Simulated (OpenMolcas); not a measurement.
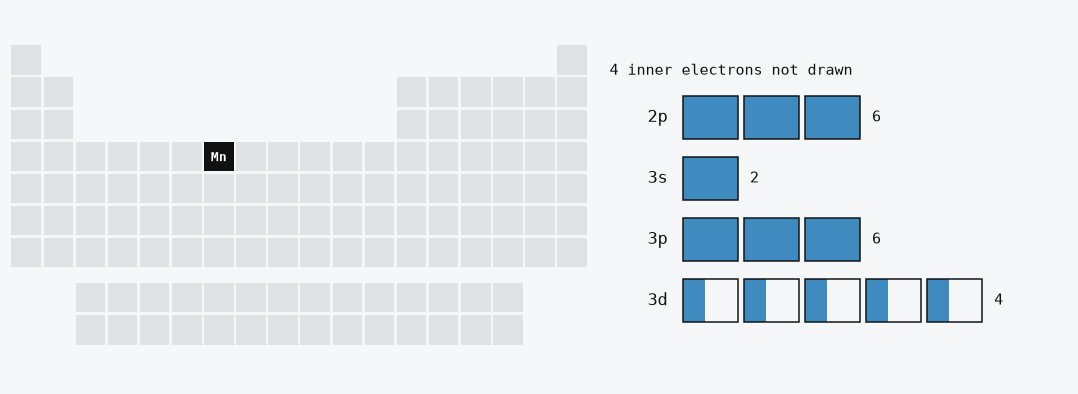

Fig. 1: Left, the place of manganese in the periodic table; right, the outer shells of the leading configuration of the lowest level: a box for each of the 2l + 1 orbitals, shaded by the share of the shell that is filled, with the electron count at the right.

Run report: Mn³⁺, multiconfigurational calculation (part 1 of 2)

System: Mn³⁺, among 6 point charges of −0.75 e at 1.81 Å, trigonal prism (D3h), axial distortion 0.92, whose field is part of the energies.
Method: state-averaged CASSCF, active space 4 electrons in the shell 3d, basis ANO-RCC-VDZP, DKH2 scalar Hamiltonian, spin-orbit coupling by RASSI with atomic mean-field integrals (OpenMolcas).

Input:
```
&GATEWAY
Coord
1

Mn 0.0 0.0 0.0
Basis=ANO-RCC-VDZP
Group=NoSym
NoMove
AngMom=0.0 0.0 0.0
AMFI
XField
6 Angstrom 0
1.283700 0.000000 1.276015 -0.750000
-0.641850 1.111716 1.276015 -0.750000
-0.641850 -1.111716 1.276015 -0.750000
1.283700 0.000000 -1.276015 -0.750000
-0.641850 1.111716 -1.276015 -0.750000
-0.641850 -1.111716 -1.276015 -0.750000
&SEWARD
&RASSCF
FileOrb=start.orb
Symmetry=1
Spin=5
nActEl=4 0 0
Inactive=9
Ras2=5
CIRoot=5 5 1
SDav=5
CIMx=300
Iter=120 100
PrWF=0.3
OrbListing=Nothing
MaxOrb=0
>>> COPY $Project.JobIph JOB001
&RASSCF
FileOrb=start.orb
Symmetry=1
Spin=3
nActEl=4 0 0
Inactive=9
Ras2=5
CIRoot=45 45 1
SDav=45
CIMx=300
Iter=120 100
PrWF=0.3
OrbListing=Nothing
MaxOrb=0
>>> COPY $Project.JobIph JOB002
&RASSCF
FileOrb=start.orb
Symmetry=1
Spin=1
nActEl=4 0 0
Inactive=9
Ras2=5
CIRoot=50 50 1
SDav=50
CIMx=300
Iter=120 100
PrWF=0.3
OrbListing=Nothing
MaxOrb=0
>>> COPY $Project.JobIph JOB003
&RASSI
NrOfJobIphs=3 5 45 50
1 2 3 4 5
1 2 3 4 5 6 7 8 9 10 11 12 13 14 15 16 17 18 19 20 21 22 23 24 25 26 27
28 29 30 31 32 33 34 35 36 37 38 39 40 41 42 43 44 45
1 2 3 4 5 6 7 8 9 10 11 12 13 14 15 16 17 18 19 20 21 22 23 24 25 26 27
28 29 30 31 32 33 34 35 36 37 38 39 40 41 42 43 44 45 46 47 48 49 50
IphNames
JOB001
JOB002
JOB003
EJob
SpinOrbit
DIPRint=1.0
SOCoupling=1000.0
Subsets=2
Property=9
'ANGMOM' 1 'ANGMOM' 2 'ANGMOM' 3 'MLTPL  1' 1 'MLTPL  1' 2 'MLTPL  1' 3
'AMFI' 1 'AMFI' 2 'AMFI' 3
SOProperty=3
'ANGMOM' 1 'ANGMOM' 2 'ANGMOM' 3
```

The file start.orb holds starting orbitals from an earlier step. A driver script formed the levels outside the program, from RASSI's spin-orbit matrix and the active-space energies, averaged over the components of each term or state.

Hardware: 1 CPU thread, shared host.

Log (extracts):
```
--- SEWARD ---
Basis set label: MN.ANO-RCC...5S4P2D1F.

      Electronic valence basis set:
      ------------------
      Associated Effective Charge  25.000000 au
      Associated Actual Charge     25.000000 au
      Nuclear Model: Point charge

      Shell  nPrim  nBasis  Cartesian Spherical Contaminant
         s      21       5        X
         p      15       4        X
         d      10       2                 X
         f       6       1                 X
                  Relativistic Douglas-Kroll-Hess integrals:
                    - DKH order of Hamiltonian: 2
                    - DKH order of Properties : 0
                  Atomic mean-field integrals
--- RASSCF ---
Wave function specifications:
      -----------------------------

      Number of closed shell electrons          18
      Number of electrons in active shells       4
      Max number of holes in RAS1 space          0
      Max nr of electrons in RAS3 space          0
      Number of inactive orbitals                9
      Number of active orbitals                  5
      Number of secondary orbitals              20
      Spin quantum number                      2.0
      State symmetry                             1
Orbital specifications:
      -----------------------

      Symmetry species                           1
                                                 a
      Frozen orbitals                            0
      Inactive orbitals                          9
      Active orbitals                            5
      RAS1 orbitals                              0
      RAS2 orbitals                              5
      RAS3 orbitals                              0
      Secondary orbitals                        20
      Deleted orbitals                           0
      Number of basis functions                 34
      Number of CSFs                             5
      Number of root(s) required                 5
      Iter CI   SX   CI       RASSCF       Energy    max ROT     max BLB   max BLB  Level Ln srch  Step   QN
          iter iter root      energy       change     param      element    value   shift minimum  type update
 Nr of preliminary CI iterations:   1
      Total energies have been shifted. Add                -1000.00 au
        1   1    6    0  -159.17285204    0.00E+00  -1.78E-01*   9  22 1 -3.46E-01*  0.00   0.00    SX    NO
        2   1    7    0  -159.32491953   -1.52E-01* -6.20E-02    8  21 1  2.32E-01*  0.23   0.00    SX    NO
        3   1    7    0  -159.34722044   -2.23E-02* -3.23E-02    9  22 1 -7.75E-02*  0.09   0.00    SX    NO
        4   1    6    0  -159.35086708   -3.65E-03* -1.64E-02    8  21 1  4.33E-02*  0.15   0.00    SX    NO
        5   1    6    0  -159.35192635   -1.06E-03*  5.41E-03    9  22 1 -2.15E-02*  0.12   0.67    QN   YES
        6   1    5    0  -159.35228241   -3.56E-04* -2.26E-04    9  22 1 -3.88E-04*  0.13   1.01    QN   YES
        7   1    4    0  -159.35228251   -1.01E-07*  8.52E-05   12  16 1 -4.81E-05   0.13   0.86    QN   YES
        8   1    3    0  -159.35228252   -6.36E-09   1.06E-05    8  21 1  1.19E-05   0.13   0.88    QN   YES
      Convergence after  8 iterations
        9   1    3    0  -159.35228252   -2.54E-10   1.06E-05    8  10 1 -2.42E-06   0.13   0.88    QN   YES
      Natural orbitals and occupation numbers for root  1
      sym 1:   1.000000  -0.000000   1.000000   1.000000   1.000000
      Natural orbitals and occupation numbers for root  2
      sym 1:   1.000000   0.000000   1.000000   1.000000   1.000000
      Natural orbitals and occupation numbers for root  3
      sym 1:   1.000000   1.000000  -0.000000   1.000000   1.000000
::    RASSCF root number  1 Total energy:  -1159.36017561
::    RASSCF root number  2 Total energy:  -1159.36017560
::    RASSCF root number  3 Total energy:  -1159.35762367
::    RASSCF root number  4 Total energy:  -1159.34171885
::    RASSCF root number  5 Total energy:  -1159.34171885
--- RASSCF ---
Wave function specifications:
      -----------------------------

      Number of closed shell electrons          18
      Number of electrons in active shells       4
      Max number of holes in RAS1 space          0
      Max nr of electrons in RAS3 space          0
      Number of inactive orbitals                9
      Number of active orbitals                  5
      Number of secondary orbitals              20
      Spin quantum number                      1.0
      State symmetry                             1
Orbital specifications:
      -----------------------

      Symmetry species                           1
                                                 a
      Frozen orbitals                            0
      Inactive orbitals                          9
      Active orbitals                            5
      RAS1 orbitals                              0
      RAS2 orbitals                              5
      RAS3 orbitals                              0
      Secondary orbitals                        20
      Deleted orbitals                           0
      Number of basis functions                 34
      Number of CSFs                            45
      Number of root(s) required                45
      Iter CI   SX   CI       RASSCF       Energy    max ROT     max BLB   max BLB  Level Ln srch  Step   QN
          iter iter root      energy       change     param      element    value   shift minimum  type update
 Nr of preliminary CI iterations:   1
      Total energies have been shifted. Add                -1000.00 au
        1   1    6    0  -159.18831739    0.00E+00  -1.68E-02   14  27 1 -1.77E-02*  0.13   0.00    SX    NO
        2   1    6    0  -159.18938084   -1.06E-03* -5.28E-03    9  22 1 -1.98E-02*  0.10   0.00    SX    NO
        3   1    6    0  -159.18952541   -1.45E-04*  3.40E-03    7  21 1  7.44E-03*  0.12   0.00    SX    NO
        4   1    6    0  -159.18956315   -3.77E-05* -1.70E-03    9  22 1 -4.43E-03*  0.11   0.00    SX    NO
        5   1    5    0  -159.18957355   -1.04E-05* -6.01E-04    7  21 1  2.27E-03*  0.11   0.65    QN   YES
        6   1    3    0  -159.18957767   -4.12E-06*  4.44E-06   14  27 1 -5.97E-06   0.11   1.00    QN   YES
        7   1    3    0  -159.18957767   -1.57E-10   9.75E-07    9  22 1 -1.71E-06   0.11   1.08    QN   YES
      Convergence after  7 iterations
        8   1    3    0  -159.18957767    2.27E-13   9.75E-07    9  22 1 -1.40E-07   0.11   1.08    QN   YES
      Natural orbitals and occupation numbers for root  1
      sym 1:   1.000000   0.500000   0.999624   0.500000   1.000376
      Natural orbitals and occupation numbers for root  2
      sym 1:   1.000000   0.500000   1.000376   0.500000   0.999624
      Natural orbitals and occupation numbers for root  3
      sym 1:   1.683368   0.221480   0.936836   0.221479   0.936836
::    RASSCF root number  1 Total energy:  -1159.25486693
::    RASSCF root number  2 Total energy:  -1159.25486693
::    RASSCF root number  3 Total energy:  -1159.25035467
::    RASSCF root number  4 Total energy:  -1159.24822861
::    RASSCF root number  5 Total energy:  -1159.24822525
::    RASSCF root number  6 Total energy:  -1159.24811537
::    RASSCF root number  7 Total energy:  -1159.24811537
::    RASSCF root number  8 Total energy:  -1159.24768991
::    RASSCF root number  9 Total energy:  -1159.24768990
::    RASSCF root number 10 Total energy:  -1159.24724437
::    RASSCF root number 11 Total energy:  -1159.24724437
::    RASSCF root number 12 Total energy:  -1159.24017125
::    RASSCF root number 13 Total energy:  -1159.24017124
::    RASSCF root number 14 Total energy:  -1159.23346176
::    RASSCF root number 15 Total energy:  -1159.23295801
::    RASSCF root number 16 Total energy:  -1159.23295801
::    RASSCF root number 17 Total energy:  -1159.23231475
::    RASSCF root number 18 Total energy:  -1159.23231474
::    RASSCF root number 19 Total energy:  -1159.22891647
::    RASSCF root number 20 Total energy:  -1159.22889526
::    RASSCF root number 21 Total energy:  -1159.22859172
::    RASSCF root number 22 Total energy:  -1159.21824588
::    RASSCF root number 23 Total energy:  -1159.21732771
::    RASSCF root number 24 Total energy:  -1159.21731590
::    RASSCF root number 25 Total energy:  -1159.21575002
::    RASSCF root number 26 Total energy:  -1159.21575001
::    RASSCF root number 27 Total energy:  -1159.21325526
::    RASSCF root number 28 Total energy:  -1159.21325526
::    RASSCF root number 29 Total energy:  -1159.21109321
::    RASSCF root number 30 Total energy:  -1159.21109321
--- RASSCF ---
Wave function specifications:
      -----------------------------

      Number of closed shell electrons          18
      Number of electrons in active shells       4
      Max number of holes in RAS1 space          0
      Max nr of electrons in RAS3 space          0
      Number of inactive orbitals                9
      Number of active orbitals                  5
      Number of secondary orbitals              20
      Spin quantum number                      0.0
      State symmetry                             1
Orbital specifications:
      -----------------------

      Symmetry species                           1
                                                 a
      Frozen orbitals                            0
      Inactive orbitals                          9
      Active orbitals                            5
      RAS1 orbitals                              0
      RAS2 orbitals                              5
      RAS3 orbitals                              0
      Secondary orbitals                        20
      Deleted orbitals                           0
      Number of basis functions                 34
      Number of CSFs                            50
      Number of root(s) required                50
      Iter CI   SX   CI       RASSCF       Energy    max ROT     max BLB   max BLB  Level Ln srch  Step   QN
          iter iter root      energy       change     param      element    value   shift minimum  type update
 Nr of preliminary CI iterations:   1
      Total energies have been shifted. Add                -1000.00 au
        1   1    6    0  -159.10885776    0.00E+00   7.79E-03   11  24 1 -8.77E-03*  0.11   0.00    SX    NO
        2   1    6    0  -159.10912282   -2.65E-04* -2.46E-03    9  22 1 -1.01E-02*  0.10   0.00    SX    NO
        3   1    6    0  -159.10916092   -3.81E-05*  1.58E-03    7  21 1  3.94E-03*  0.10   0.00    SX    NO
        4   1    5    0  -159.10917121   -1.03E-05*  8.11E-04    9  22 1 -2.37E-03*  0.10   0.00    SX    NO
        5   1    5    0  -159.10917418   -2.96E-06*  2.89E-04    7  21 1  1.24E-03*  0.10   0.65    QN   YES
        6   1    3    0  -159.10917541   -1.23E-06*  1.44E-06    9  19 1  2.59E-06   0.10   1.00    QN   YES
        7   1    2    0  -159.10917541   -3.05E-11   1.68E-07    9  22 1 -7.92E-07   0.10   1.08    QN   YES
      Convergence after  7 iterations
        8   1    2    0  -159.10917541   -1.14E-12   1.68E-07    6  15 1  1.74E-08   0.10   1.08    QN   YES
      Natural orbitals and occupation numbers for root  1
      sym 1:   0.141847   1.725757   0.995512   0.141371   0.995512
      Natural orbitals and occupation numbers for root  2
      sym 1:   0.141372   1.725757   0.995512   0.141847   0.995513
      Natural orbitals and occupation numbers for root  3
      sym 1:   0.500000   1.000000   0.999490   0.500000   1.000510
::    RASSCF root number  1 Total energy:  -1159.20231125
::    RASSCF root number  2 Total energy:  -1159.20231125
::    RASSCF root number  3 Total energy:  -1159.20131225
::    RASSCF root number  4 Total energy:  -1159.20131225
::    RASSCF root number  5 Total energy:  -1159.19814401
::    RASSCF root number  6 Total energy:  -1159.19814400
::    RASSCF root number  7 Total energy:  -1159.19646008
::    RASSCF root number  8 Total energy:  -1159.19644223
::    RASSCF root number  9 Total energy:  -1159.19459363
::    RASSCF root number 10 Total energy:  -1159.19143991
::    RASSCF root number 11 Total energy:  -1159.19143991
::    RASSCF root number 12 Total energy:  -1159.19117047
::    RASSCF root number 13 Total energy:  -1159.19117046
::    RASSCF root number 14 Total energy:  -1159.18592483
::    RASSCF root number 15 Total energy:  -1159.18592482
::    RASSCF root number 16 Total energy:  -1159.18495989
::    RASSCF root number 17 Total energy:  -1159.18185482
::    RASSCF root number 18 Total energy:  -1159.18185482
::    RASSCF root number 19 Total energy:  -1159.18053130
::    RASSCF root number 20 Total energy:  -1159.18053130
::    RASSCF root number 21 Total energy:  -1159.17708208
::    RASSCF root number 22 Total energy:  -1159.17706557
::    RASSCF root number 23 Total energy:  -1159.15924519
::    RASSCF root number 24 Total energy:  -1159.15279767
::    RASSCF root number 25 Total energy:  -1159.15279767
::    RASSCF root number 26 Total energy:  -1159.14391259
::    RASSCF root number 27 Total energy:  -1159.14391259
::    RASSCF root number 28 Total energy:  -1159.12868389
::    RASSCF root number 29 Total energy:  -1159.12223933
::    RASSCF root number 30 Total energy:  -1159.12223009
```

(Continued in part 2.) Outcome of the run: converged.

The OpenMolcas run behind this took 41 s (wall time) on one thread (processor not recorded).
